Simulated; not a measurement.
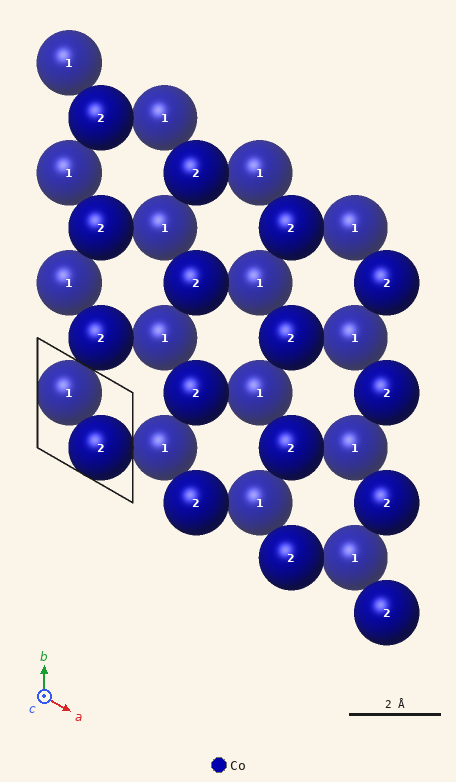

**Figure 1.** The input geometry (spheres-only view of the cell of the calculation, repeated 4 × 4 × 1, along the c axis; atoms are numbered from 1 in the order of the input). An atom can appear more than once, as a periodic image.

**Single-point calculation, with input and output: Co**

System: Co (P6₃/mmc, 2 atoms in the cell).
Method: DFT PBE, scalar-relativistic, plane waves, PAW, PAW set soft_1, spin-polarised.

The structure derives from an entry of the Crystallography Open Database. Figures and captions count atoms from 1; the log counts them from 0 in places.

Input:
```yaml
crystal:
  lattice:
    - [2.4435, 0.0, 0.0]
    - [-1.22175, 2.1161330741, 0.0]
    - [0.0, 0.0, 3.871]
  atoms:
    - { symbol: Co, position: [0.3333333333, 0.6666666667, 0.25], spin: 1.86 }
    - { symbol: Co, position: [0.6666666667, 0.3333333333, 0.75], spin: 1.86 }
basis:
  ecutwfc: 520.0
kpoints:
  mp_grid: { grid: [21, 21, 12] }
hamiltonian:
  xc: pbe
  pseudopotentials: { kind: paw, paw: { folder: soft_1 } }
scf:
  occupations: { method: gaussian, width: 0.15 }
output:
  forces: true
  stress: true
  eigenvalues: true
  populations: true
  write_density: true
  write_potential: true
  elf: true
  volumetric_format: npy
magnetization:
  spin_polarized: true
```

Machine: 2 threads of Arm Neoverse N1, 98 GiB of memory available, shared host.

Run as:
```bash
dft run input.yaml --threads 2 --pin off --max-ram 4096MiB --backend cpu --events-out ev --progress --plain --runs-dir out
```

Output:
```
Engine: dft, aarch64-unknown-linux-gnu
Pseudopotentials: kind: paw
Pseudopotential: Co, paw, valence charge 17, recommended cutoff 420 eV (normal), [file]
Functional definition: PBE
  parameter kappa = 0.804
  parameter beta = 0.06672455060314922
  exchange = pbe_x(kappa = kappa, mu = beta*pi^2/3)
  correlation = pbe_c(beta = beta)
Crystal: 2 atoms, lattice volume = 20.016 Å³
Basis set: ecut = 520 eV, 537 PW (Γ), exchange–correlation on 40×40×60 points (8 copies of the dense FFT grid, shifted against one another)
Bands: 23, of which v1, the nominal top of the filled ones, is band 17 counted from 1 (16 counted from 0)
Symmetry: 24 space group operations
Space group: P63/mmc (ITA 194), of the structure as read, at distance tolerance 2.7e-5 Å
Magnetic group: BNS 194.263 (UNI 1493), of the structure as read, at distance tolerance 2.7e-5 Å
k-points: 336 of 5292
Non-local potential: Co, projectors of the file, l = 0: 3, l = 1: 2, l = 2: 3, l = 3: 1
PAW form: soft (Blöchl's): semilocal exchange-correlation on the pseudo side does not see the compensation charge
PAW one-centre angular grid: Co, 590 points (default); XC on 64 Gauss nodes
Initial density: superposition of atomic densities (chi_scale 0.1, normalization cell)
Starting moments: Σ|m| = 3.72 μB on 2 of 2 sites
Initial wavefunctions: pseudopotential atomic-orbital guess
Functional: x = pbe(κ = 0.804, μ = 0.2195149727645171), c = pbe(β = 0.06672455060314922)
SCF iter   1: F=—  HF=-10251.410060 eV  |F-HF|=—  |Δ(HF+E_count)|=         —  Δρ=6.98e-2 (↑6.11e-2 ↓6.98e-2)  dr2=2.19e0  dr2_m=4.17e-2  M=3.146 μB ∫|m|=3.265 μB  β_m=0.30  ethr=3.10e-3  ⟨swp⟩=5.3  Hψ=59568  notcnv=0
Mixer restart at iter 1: flushing history
preconditioner: auto → none  [metal: Δε(μ)=0.002 eV  Ē_g=9.741 eV  σ=0.150 eV  W_gap=0.01  n_scr=8 (ndim 8)  ℏωp=35.2 eV  f_vac=0.000  D(μ)=2.07/eV (n_scr^D=22)  sad-step TF]
SCF iter   2: F=—  HF=-10250.540040 eV  |F-HF|=—  |Δ(HF+E_count)|=   8.70e-1  Δρ=2.58e-2 (↑2.18e-2 ↓2.58e-2)  dr2=9.24e-2  dr2_m=6.64e-2  M=3.266 μB ∫|m|=3.430 μB  β_m=0.32  ethr=3.10e-3  ⟨swp⟩=3.1  Hψ=29639  notcnv=0  defer=846
SCF iter   3: F=—  HF=-10251.119359 eV  |F-HF|=—  |Δ(HF+E_count)|=   5.79e-1  Δρ=2.79e-2 (↑2.79e-2 ↓1.11e-2)  dr2=6.47e-2  dr2_m=3.24e-2  M=3.233 μB ∫|m|=3.430 μB  β_m=0.58  ethr=2.72e-4  ⟨swp⟩=2.0  Hψ=19748  notcnv=0  defer=846
SCF iter   4: F=—  HF=-10252.013077 eV  |F-HF|=—  |Δ(HF+E_count)|=   8.94e-1  Δρ=1.99e-2 (↑1.99e-2 ↓1.38e-2)  dr2=1.22e-1  dr2_m=3.30e-3  M=3.143 μB ∫|m|=3.392 μB  β_m=0.67  ethr=1.90e-4  ⟨swp⟩=2.4  Hψ=26939  notcnv=0  defer=846
SCF iter   5: F=—  HF=-10252.210950 eV  |F-HF|=—  |Δ(HF+E_count)|=   1.98e-1  Δρ=2.34e-3 (↑2.34e-3 ↓9.39e-4)  dr2=4.23e-4  dr2_m=3.46e-4  M=3.091 μB ∫|m|=3.368 μB  β_m=0.74  ethr=1.90e-4  ⟨swp⟩=2.1  Hψ=26504  notcnv=0  defer=819
SCF iter   6: F=—  HF=-10252.221226 eV  |F-HF|=—  |Δ(HF+E_count)|=   1.03e-2  Δρ=1.19e-3 (↑1.19e-3 ↓5.48e-4)  dr2=3.70e-4  dr2_m=3.36e-5  M=3.081 μB ∫|m|=3.366 μB  β_m=0.87  ethr=1.24e-6  ⟨swp⟩=2.0  Hψ=30886  notcnv=0  defer=800
SCF iter   7: F=—  HF=-10252.222414 eV  |F-HF|=—  |Δ(HF+E_count)|=   1.19e-3  Δρ=9.98e-5 (↑9.98e-5 ↓3.01e-5)  dr2=5.16e-7  dr2_m=7.20e-7  M=3.076 μB ∫|m|=3.366 μB  β_m=0.93  ethr=1.09e-6  ⟨swp⟩=2.1  Hψ=22957  notcnv=0  defer=800
SCF iter   8: F=—  HF=-10252.222415 eV  |F-HF|=—  |Δ(HF+E_count)|=   4.78e-7  Δρ=6.14e-5 (↑1.56e-5 ↓6.14e-5)  dr2=6.04e-7  dr2_m=1.11e-7  M=3.076 μB ∫|m|=3.367 μB  β_m=0.96  ethr=1.52e-9  ⟨swp⟩=2.0  Hψ=27098  notcnv=0  defer=800
SCF iter   9: F=—  HF=-10252.222415 eV  |F-HF|=—  |Δ(HF+E_count)|=   1.27e-7  Δρ=1.32e-5 (↑8.39e-6 ↓1.32e-5)  dr2=4.74e-8  dr2_m=1.38e-9  M=3.076 μB ∫|m|=3.367 μB  β_m=0.96  ethr=1.52e-9  ⟨swp⟩=2.0  Hψ=20684  notcnv=0  defer=800
SCF iter  10: F=-10252.222415 eV  HF=-10252.222415 eV  |F-HF|=2.00e-11  |Δ(HF+E_count)|=   2.84e-9  Δρ=8.93e-7 (↑8.93e-7 ↓4.50e-7)  dr2=3.32e-11  dr2_m=7.57e-11  M=3.076 μB ∫|m|=3.367 μB  ethr=1.39e-10  ⟨swp⟩=8.6  Hψ=96324  notcnv=0
SCF 1 converged in 10 iterations: F = -10252.222415 eV  dr2 = 3.32e-11
  greatest PAW one-centre occupation: 1.001 electrons in one spin orbital (limit 2), on the Co atom at site 1 (counted from 0), in its partial waves of l = 1
```

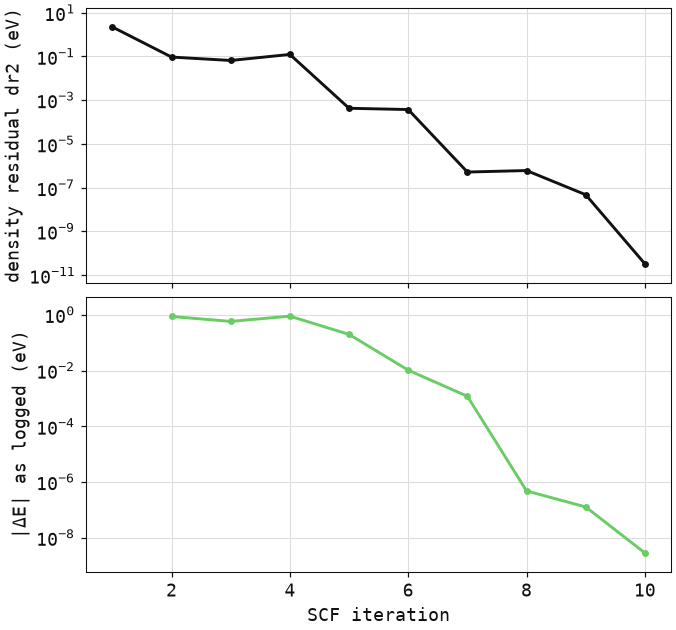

**Figure 2.** Convergence of the self-consistent field: density residual dr2 and size of the energy change against the SCF iteration. The residual falls almost steadily, with no more than small rises.

```
SCF converged after 10 iterations
Magnetization: 3.0759 μB (18.5380 up, 15.4620 down)
Absolute magnetization: 3.3713 μB (∫|ρ↑−ρ↓|, with the PAW one-centre terms)
Spin contamination: 0.0466 ħ² per cell (⟨S²⟩ above its minimum at these occupations)
Per-site moments (μB) at R_I (Å): [(1.6059043462966835, 0.9879690182825492), (1.6059043462966835, 0.9879690182825492)]
Free energy (F): -10252.222415 eV
Harris-Foulkes:  -10252.222415 eV  (|F-HF|=2.00e-11)
Internal energy: -10252.205368 eV  (E = F + TS)
E sigma→0 (E₀):  -10252.213892 eV
Entropy (-TS):   -0.017047 eV (-8.523 meV/atom)
Fermi energy:    20.559859 eV
--- Per-component energies (eV) ---
  E_band       = -427.522455
  E_kinetic    = 587.250352
  E_local      = -5071.097045  (includes V_loc(G=0)·N_el)
  E_nonlocal   = 870.279392
  E_hartree    = 2267.690887
  E_xc         = -186.209811
  E_vxc        = -239.803026  (∫ρ·V_xc dr)
  E_paw        = -3143.608809  (= ΣΔE_a)
  E_vpaw       = -1109.534265  (= ΣTr[D̂ρ^β])
  E_aug_tail   = -0.000154  (compensation charges beyond the density's cutoff)
  E_ewald      = -5576.510180
  E_smearing   = -0.017047  (= −TS)
  E_closure    = 0.000000  (closes the sum)
  Σ components = -10252.222415   (vs F -10252.222415, Δ=0.00e0)
--- Forces (eV/Å), atoms counted from 1 ---
  atom   1  Co    -0.00000000    -0.00000000     0.00000000
  atom   2  Co    -0.00000000     0.00000000     0.00000000
  max |Σ_I F_I| component: 3.24e-17 eV/Å
--- Stress (GPa, compression-positive) ---
       18.371707       0.000000      -0.000000
        0.000000      18.371707      -0.000000
       -0.000000      -0.000000      26.284572
  P = ⅓ Tr σ = 21.0093 GPa (210.093 kbar)
--- Band table (eV; the first three rows and the last of 672) ---
  k-point 0 ↑: bands = ["-75.5132", "-75.4248", "-38.9693", "-38.6024", "-38.6024", "-38.5324", "-38.5324", "-38.5085", "11.0839", "15.0167", "17.8536", "17.8536", "17.9589", "18.2435", "18.2435", "18.5548", "18.5548", "19.9048", "19.9048", "20.6289", "27.9543", "42.7222", "45.9943"]
  k-point 1 ↑: bands = ["-75.5117", "-75.4263", "-38.9616", "-38.6013", "-38.6013", "-38.5336", "-38.5336", "-38.5165", "11.1611", "15.0088", "17.8232", "17.8232", "17.9358", "18.2176", "18.2176", "18.6162", "18.6162", "19.9029", "19.9029", "20.3202", "28.4028", "42.6944", "45.9844"]
  k-point 2 ↑: bands = ["-75.5073", "-75.4307", "-38.9389", "-38.5978", "-38.5978", "-38.5399", "-38.5371", "-38.5371", "11.3900", "14.9707", "17.7612", "17.7612", "17.8700", "18.1464", "18.1464", "18.7687", "18.7687", "19.5905", "19.8922", "19.8922", "29.5638", "42.5991", "45.3915"]
  k-point 335 ↓: bands = ["-73.4365", "-73.4365", "-36.9643", "-36.9643", "-36.8519", "-36.8519", "-36.6586", "-36.6586", "17.5984", "17.5984", "17.6924", "17.6924", "18.6018", "18.6018", "20.3429", "20.3429", "21.7432", "21.7432", "27.2713", "27.2713", "29.0927", "29.0927", "31.5800"]
--- Löwdin populations: 2 sites ---
  site symbol       q [e]    m [muB]
     0     Co     16.7859     1.5960
     1     Co     16.7859     1.5960
  spilling = 0.012594 (of n_electrons = 34.000000)
```

File populations.tsv:
```
# site	symbol	l	j	q_up	q_dn
# orbitals = lowdin
# n_electrons = 34.000000
# spilling = 0.012594
0	Co	0_3S	-	0.998656	0.998782
0	Co	0_4S	-	0.450525	0.491896
0	Co	1_3P	-	2.998151	2.998168
0	Co	2_3D	-	4.743625	3.106093
1	Co	0_3S	-	0.998656	0.998782
1	Co	0_4S	-	0.450525	0.491896
1	Co	1_3P	-	2.998151	2.998168
1	Co	2_3D	-	4.743625	3.106093
```

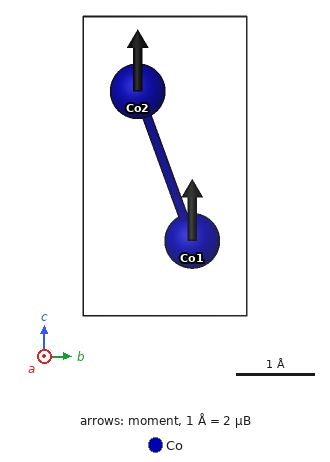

**Figure 3.** Magnetic moments of the sites as black arrows (ball-and-stick view of the cell of the calculation, along the a axis; atoms are numbered from 1 in the order of the input); small moments hardly show. The run is collinear, so the axis drawn is arbitrary. Site moments: Co1, Co2 (1.61 μB). They are counted near the atoms and needn't add up to the moment of the cell.

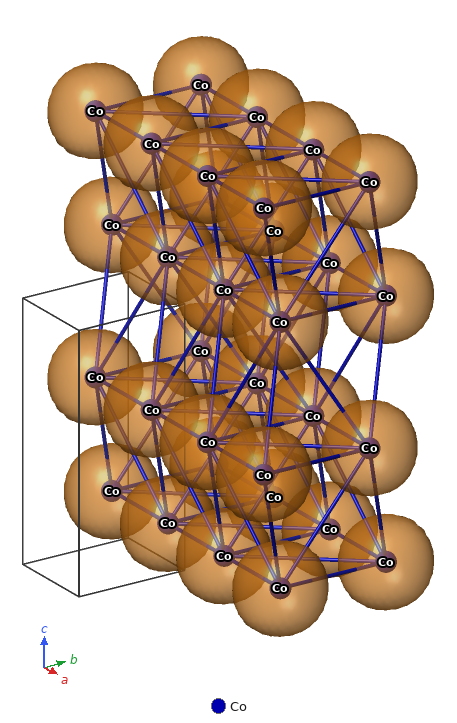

**Figure 4.** Isosurface of the spin density (up minus down) at +0.2 e/Å³ (orange), seen slightly off an axis. Sticks mark near contacts. The outline is the cell set on symmetry axes. The cell of the calculation (2 atoms) carries 3.1 μB net. Core electrons are frozen (PAW), so the fields are smoothed inside the atomic spheres.

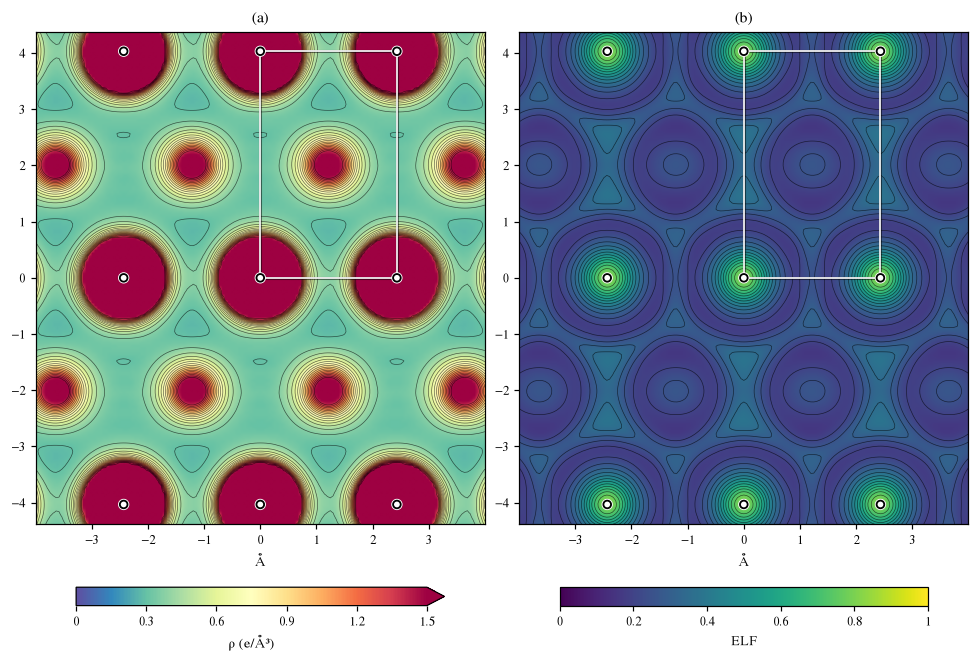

**Figure 5.** (a) valence pseudo-density; (b) electron localisation function on the (010) plane of the conventional cell. Circles mark the nuclei in the plane (Co). The section cuts through Co sites. Co–Co (2.43 Å): ρ is about 0.38 e/Å³ halfway; the ELF is about 0.25 at the midpoint (no shared electron pair). Away from the nuclei the density in this plane falls to 0.28 e/Å³ at its lowest. The strong features right at Co lie inside the PAW spheres (semicore, d or f shells) and say nothing about bonding.

Summary:

- outcome: converged
- space group (tolerance 0.01 Å): P6₃/mmc (194)
- electrons treated: 34
- free energy: −10252.2224 eV
- Fermi energy: 20.560 eV
- gap on the k-point mesh: none (metallic)
- net moment of the cell: 3.08 μB
- integrated absolute moment: 3.37 μB
- pressure: 21.01 GPa
- largest force (length of the vector): under 0.001 eV/Å
- wall time: 32 s (CPU time 60 s)
- peak memory: 0.56 GiB

Notes:

The electronic state found may not be the lowest one. The cell is under a pressure of 21 GPa at this level, so it is not at its equilibrium volume.
